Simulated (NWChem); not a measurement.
# One shape, several levels: H2O+ (SMILES [OH2+])

Aim: a comparison of 5 runs (UHF/STO-3G, UB3LYP/6-31G*, UM06-2X/def2-SVP, USVWN5/6-31G**, UBLYP/def2-TZVP) of H2O+. 

The results are computed with NWChem 7.3.0.

**Experimental background.**

Rovibronic levels of the Ã⁺ state were measured by PFI-ZEKE photoelectron spectroscopy on a supersonic beam of water in rare gas [1]. Relative to the ground level of the cation, and with linear-molecule bending labels, the term values include 12493.9 ± 1.1 cm⁻¹ for an N = 1 level of Π(060), 13408.8 ± 1.1 cm⁻¹ for the 0₀₀ level of Σ(070) and 14334.4 ± 1.1 cm⁻¹ for the 1₁₁ level of Π(080), F₁ component [1]. These three agree within 1 cm⁻¹ with earlier experimental values tabulated in the same paper [1]. A level at 9920.5 ± 1.1 cm⁻¹ is assigned tentatively to 1₀₁ of Σ(030), from the only line observed and by analogy with Σ(070) [1]. All four levels contain several quanta of bending, so none of them gives the separation of the two potential minima; the matching calculation is one of rovibronic levels with Renner–Teller coupling, not a difference of static energies.

The geometry was retrieved by laser-induced electron diffraction (FT-LIED) on isolated molecules in a 3.2 µm laser field [2]. At 3.4 V/Å, Gaussian fits to the Fourier spectrum give an O–H distance of 1.24 ± 0.08 Å and an H–H distance of 2.04 ± 0.08 Å, from which the H–O–H angle is 111 ± 7° [2]. At 2.5, 3.1 and 3.8 V/Å the O–H distances are 1.14, 1.21 and 1.35 Å, with angles of 115, 117 and 109° [2]. The retrieved bond length rises with field, though the steps between neighbouring fields are comparable with the uncertainty quoted at 3.4 V/Å; the angles differ by little more than the uncertainty quoted at 3.4 V/Å. These are structures of the field-dressed cation: the usual field-free bond length is about 1.0 Å, so a calculation without the field should give a distinctly shorter bond.

Sources

[1] "High-resolution photoelectron-spectroscopic investigation of the H$_2$O$^+$ cation in its ${\mathrm {\tilde A^+}}$ electronic state" (2017, arXiv:1705.00974)
[2] "Imaging an isolated water molecule using a single electron wave packet" (2019, arXiv:1906.06998)

This is context; the session makes no direct comparison.

**1. The molecule**

H2O+: 3 atoms, total charge +1, spin state doublet. As SMILES, `[OH2+]`. Geometry: relaxed at GFN2-xTB.

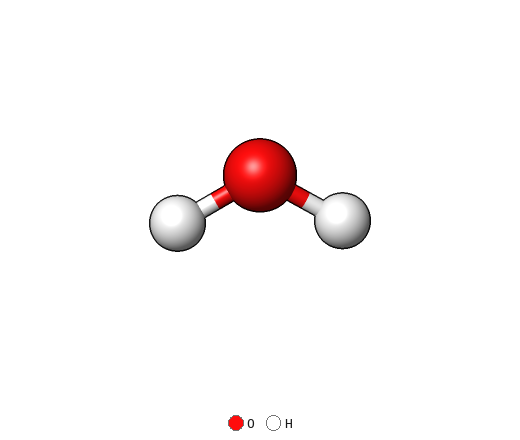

Viewed from a chosen angle; oxygen red, hydrogen white.

**2. Energy and gradient at UHF/STO-3G (run 1)**

Contents of h2o.nw:

```
start h2o
title "H2O gradient"
memory stack 880 mb heap 220 mb global 1100 mb
charge 1

geometry units au noautosym nocenter noautoz
 O   -0.48703911   0.32202823  -0.22620022
 H    0.92600360   1.24396891   0.64369741
 H   -0.43896448  -1.56601604  -0.41751609
end

basis spherical bse
 * library STO-3G
end

scf
 doublet
 uhf
 thresh 1e-08
 maxiter 80
end

task scf gradient
```

Run with:

```bash
$ nwchem h2o.nw > h2o.out
```

Log:

```text
[...]
  functions       =     7
[...]
  wavefunction    = UHF
[...]
         Total SCF energy =    -74.665600783764
      One electron energy =   -115.893452147173
      Two electron energy =     32.496117883858
 Nuclear repulsion energy =      8.731733479551
                       Sz =      0.5000
                 Sz(Sz+1) =      0.7500
                      S^2 =      0.7565
[...]
                         UHF ENERGY GRADIENTS
    atom               coordinates                        gradient
                 x          y          z           x          y          z
   1 O      -0.487039   0.322028  -0.226200    0.040172  -0.026522   0.018661
   2 H       0.926004   1.243969   0.643697   -0.026729  -0.000393  -0.014493
   3 H      -0.438964  -1.566016  -0.417516   -0.013443   0.026915  -0.004169
[...]
```

Wall time 0.58 s (1 thread of Intel Xeon Platinum 8488C (Sapphire Rapids), shared host); peak memory 0.1 GiB.

**3. Energy and gradient at UB3LYP/6-31G(d) (Cartesian functions) (run 2)**

Contents of h2o.nw:

```
start h2o
title "H2O"
memory stack 880 mb heap 220 mb global 1100 mb
charge 1

geometry units angstrom noautosym nocenter noautoz
   O    -0.257730    0.170410   -0.119700
   H     0.490020    0.658280    0.340630
   H    -0.232290   -0.828700   -0.220940
end

basis
   * library 6-31G*
end

dft
   xc b3lyp
   mult 2
   grid xfine
   convergence energy 1e-08
   iterations 100
   mulliken
   noprint "final vectors analysis"
end

task dft gradient
```

Run with:

```bash
$ nwchem h2o.nw > h2o.out
```

Log:

```text
[...]
          Wavefunction type:  spin polarized.
          No. of atoms     :     3
          No. of electrons :     9
[...]
          Charge           :     1
          Spin multiplicity:     2
[...]
          AO basis - number of functions:    19
[...]
              XC Information
              --------------
                         B3LYP Method XC Potential
                     Hartree-Fock (Exact) Exchange  0.200
                        Slater Exchange Functional  0.800 local
                    Becke 1988 Exchange Functional  0.720 non-local
              Lee-Yang-Parr Correlation Functional  0.810
                  VWN I RPA Correlation Functional  0.190 local
[...]
 d= 0,ls=0.0,diis     1    -75.8069781359 -8.45D+01  2.93D-02  4.56D-01     0.4
[...]
 d= 0,ls=0.0,diis     8    -75.9563387343 -2.39D-10  4.14D-07  7.28D-11     2.4
[...]
         Total DFT energy =      -75.956338734345
      One electron energy =     -117.370639416170
           Coulomb energy =       41.615628600763
    Exchange-Corr. energy =       -8.933062028658
 Nuclear repulsion energy =        8.731734109720
[...]
      Total Density - Mulliken Population Analysis
     ---------------------------------------------
    Atom       Charge   Shell Charges
 -----------   ------   -------------------------------------------------------
    1 O    8     8.16   1.99  0.98  2.79  0.89  1.44  0.06
    2 H    1     0.42   0.40  0.02
    3 H    1     0.42   0.40  0.02
[...]
      <S2> =      0.7526 (Exact =     0.7500)
[...]
  wavefunction    = open shell
                         DFT ENERGY GRADIENTS
    atom               coordinates                        gradient
                 x          y          z           x          y          z
   1 O      -0.487039   0.322028  -0.226200    0.019883  -0.013121   0.009237
   2 H       0.926004   1.243969   0.643697   -0.008766   0.008994  -0.003703
   3 H      -0.438964  -1.566016  -0.417516   -0.011117   0.004127  -0.005534
[...]
```

Wall time 3.3 s (1 thread of Intel Xeon Platinum 8488C (Sapphire Rapids), shared host); peak memory 0.12 GiB.

**4. Energy and gradient at UM06-2X/def2-SVP (run 3)**

Contents of run.py:

```python
from ase import Atoms
from ase.calculators.nwchem import NWChem

molecule = Atoms('OHH', positions=[
    [-0.257730, 0.170410, -0.119700],
    [0.490020, 0.658280, 0.340630],
    [-0.232290, -0.828700, -0.220940],
])

calc = NWChem(
    label='test',
    theory='dft',
    memory='2200 mb',
    basis='def2-SVP',
    basispar='spherical bse',
    charge=1,
    dft={'xc': 'm06-2x', 'mult': '2', 'grid': 'xfine', 'convergence': 'energy 1e-08', 'iterations': '100', 'mulliken': None},
)
molecule.calc = calc

forces = molecule.get_forces()
e = molecule.get_potential_energy()
print(f"E = {e:.6f} eV")
print("forces (eV/A):")
for s, f in zip(molecule.symbols, forces):
    print(f"{s:2s} {f[0]:10.5f} {f[1]:10.5f} {f[2]:10.5f}")
```

Run with:

```bash
$ export ASE_NWCHEM_COMMAND="nwchem PREFIX.nwi > PREFIX.nwo"
$ python run.py
```

Log:

```text
E = -2064.496426 eV
forces (eV/A):
O    -0.75637    0.49879   -0.35142
H     0.29804   -0.41513    0.11333
H     0.45838   -0.08366    0.23814
```

The calculator wrote test.nwi:

```
title "test"

permanent_dir test

scratch_dir test

start test

geometry units angstrom nocenter noautosym noautoz
  O  -2.5773000000000001e-01 1.7041000000000001e-01 -1.1970000000000000e-01
  H  4.9002000000000001e-01 6.5827999999999998e-01 3.4062999999999999e-01
  H  -2.3229000000000000e-01 -8.2869999999999999e-01 -2.2094000000000000e-01
end

charge 1

memory 2200 mb

basis spherical bse noprint
   * library def2-SVP
end

dft
  xc m06-2x
  mult 2
  grid xfine
  convergence energy 1e-08
  iterations 100
  mulliken
end

task dft gradient
```

test.nwo:

```text
Northwest Computational Chemistry Package (NWChem) 7.3.0
             --------------------------------------------------------

           Job information
           ---------------

    nwchem branch   = 7.3.0
    use scalapack   = T
    input           = test.nwi
    prefix          = test.
    data base       = test/test.db
    status          = startup
    nproc           =        1

           Memory information
           ------------------

    heap     =     72089596 doubles =      550.0 Mbytes
    stack    =     72089601 doubles =      550.0 Mbytes
    global   =    144179200 doubles =     1100.0 Mbytes (distinct from heap & stack)
    total    =    288358397 doubles =     2200.0 Mbytes
    verify   = yes
    hardfail = no

[... 101 lines left out ...]
          Convergence on energy requested:  1.00D-08
[... 23 lines left out ...]
          Convergence Information
[... 32 lines left out ...]
 1-e energy   =    -108.813202
[... 51 lines left out ...]
      One electron energy =     -117.329760354995
[... 8 lines left out ...]
                    DFT Final Alpha Molecular Orbital Analysis
[... 453 lines left out ...]
          Convergence on gradient requested:  5.00D-04
[... 24 lines left out ...]
          total energy or number of iterations.
[... 21 lines left out ...]
                                       test

  charge          =   1.00
  wavefunction    = open shell

                         DFT ENERGY GRADIENTS

    atom               coordinates                        gradient
                 x          y          z           x          y          z
   1 O      -0.487039   0.322028  -0.226200    0.014709  -0.009700   0.006834
   2 H       0.926004   1.243969   0.643697   -0.005796   0.008073  -0.002204
   3 H      -0.438964  -1.566016  -0.417516   -0.008914   0.001627  -0.004631

                 ----------------------------------------
                 |  Time  |  1-e(secs)   |  2-e(secs)   |
                 ----------------------------------------
                 |  CPU   |       0.00   |       0.03   |
                 ----------------------------------------
                 |  WALL  |       0.00   |       0.03   |
                 ----------------------------------------

 Task  times  cpu:        5.1s     wall:        5.1s
 Total times  cpu:        5.2s     wall:        5.2s
```

Run time: 6.3 s. Hardware: 1 thread of Intel Xeon Platinum 8488C (Sapphire Rapids), shared host; peak memory 0.12 GiB.

Run 4 isn't shown in full; the table further down has it.

**5. Energy and gradient at UBLYP/def2-TZVP (run 5)**

Contents of mymol.xyz:

```xyz
3
H2O
O     -0.257730     0.170410    -0.119700
H      0.490020     0.658280     0.340630
H     -0.232290    -0.828700    -0.220940
```

Contents of run.py:

```python
from ase.io import read
from ase.calculators.nwchem import NWChem

molecule = read('mymol.xyz')

calc = NWChem(
    label='mymol',
    theory='dft',
    memory='2200 mb',
    basis='def2-TZVP',
    basispar='spherical bse',
    charge=1,
    dft={'xc': 'becke88 lyp', 'mult': '2', 'grid': 'xfine', 'convergence': 'energy 1e-08', 'iterations': '100', 'mulliken': None},
)
molecule.calc = calc

forces = molecule.get_forces()
print("Total energy (eV):", round(molecule.get_potential_energy(), 6))
print("forces (eV/A):")
for s, f in zip(molecule.symbols, forces):
    print(f"{s:2s} {f[0]:10.5f} {f[1]:10.5f} {f[2]:10.5f}")
```

Run with:

```bash
$ export ASE_NWCHEM_COMMAND="nwchem PREFIX.nwi > PREFIX.nwo"
$ python run.py
```

Log:

```text
Total energy (eV): -2067.617194
forces (eV/A):
O    -1.11972    0.73904   -0.52019
H     0.58117   -0.32632    0.27660
H     0.53854   -0.41271    0.24359
```

The calculator wrote mymol.nwi:

```
title "mymol"

permanent_dir mymol

scratch_dir mymol

start mymol

geometry units angstrom nocenter noautosym noautoz
  O  -2.5773000000000001e-01 1.7041000000000001e-01 -1.1970000000000000e-01
  H  4.9002000000000001e-01 6.5827999999999998e-01 3.4062999999999999e-01
  H  -2.3229000000000000e-01 -8.2869999999999999e-01 -2.2094000000000000e-01
end

charge 1

memory 2200 mb

basis spherical bse noprint
   * library def2-TZVP
end

dft
  xc becke88 lyp
  mult 2
  grid xfine
  convergence energy 1e-08
  iterations 100
  mulliken
end

task dft gradient
```

mymol.nwo:

```text
Northwest Computational Chemistry Package (NWChem) 7.3.0
             --------------------------------------------------------

           Job information
           ---------------

    nwchem branch   = 7.3.0
    use scalapack   = T
    input           = mymol.nwi
    prefix          = mymol.
    data base       = mymol/mymol.db
    status          = startup
    nproc           =        1

           Memory information
           ------------------

    heap     =     72089596 doubles =      550.0 Mbytes
    stack    =     72089601 doubles =      550.0 Mbytes
    global   =    144179200 doubles =     1100.0 Mbytes (distinct from heap & stack)
    total    =    288358397 doubles =     2200.0 Mbytes
    verify   = yes
    hardfail = no

[... 101 lines left out ...]
          Convergence on energy requested:  1.00D-08
[... 21 lines left out ...]
          Convergence Information
[... 32 lines left out ...]
 1-e energy   =    -108.893802
[... 55 lines left out ...]
      One electron energy =     -117.482906026184
[... 8 lines left out ...]
                    DFT Final Alpha Molecular Orbital Analysis
[... 734 lines left out ...]
          Convergence on gradient requested:  5.00D-04
[... 22 lines left out ...]
          total energy or number of iterations.
[... 21 lines left out ...]
                                       mymol

  charge          =   1.00
  wavefunction    = open shell

                         DFT ENERGY GRADIENTS

    atom               coordinates                        gradient
                 x          y          z           x          y          z
   1 O      -0.487039   0.322028  -0.226200    0.021775  -0.014372   0.010116
   2 H       0.926004   1.243969   0.643697   -0.011302   0.006346  -0.005379
   3 H      -0.438964  -1.566016  -0.417516   -0.010473   0.008026  -0.004737

                 ----------------------------------------
                 |  Time  |  1-e(secs)   |  2-e(secs)   |
                 ----------------------------------------
                 |  CPU   |       0.00   |       0.20   |
                 ----------------------------------------
                 |  WALL  |       0.00   |       0.20   |
                 ----------------------------------------

 Task  times  cpu:        6.7s     wall:        6.7s
 Total times  cpu:        6.7s     wall:        6.7s
```

It took 8.1 s on 1 thread of Intel Xeon Platinum 8488C (Sapphire Rapids), shared host; peak memory 0.12 GiB.

**6. The series**

```tsv
run	level	Cartesian functions	iteration cap	energy (Eh)	HOMO energy (eV)	LUMO energy (eV)	⟨S²⟩	wall time
1	UHF/STO-3G	no	80	-74.665601	-26.08	-5.33	0.756	0.58 s
2	UB3LYP/6-31G* (Cartesian functions)	yes	100	-75.956339	–	–	0.753	3.3 s
3	UM06-2X/def2-SVP	no	100	-75.868845	-24.03	-13.95	0.753	6.3 s
4	USVWN5/6-31G** (spherical functions)	no	100	-75.390401	-19.99	-18.62	0.752	2.3 s
5	UBLYP/def2-TZVP	no	100	-75.983531	-20.16	-17.97	0.752	8.1 s
```

**7. Summary of results**

| quantity | value |
| --- | --- |
| run 5: total energy | -75.98353 Eh |
| run 5: HOMO energy (highest over α and β) | -20.16 eV |
| run 5: LUMO energy (lowest over α and β) | -17.97 eV |
| run 5: ⟨S²⟩ | 0.752 |
| run 5: largest force on an atom | 1.439 eV/Å |

In words: Totals of different functionals can't be ranked against each other. In run 1 the basis is minimal, so the values are rough. All runs together took 21 s, the longest 8.1 s.
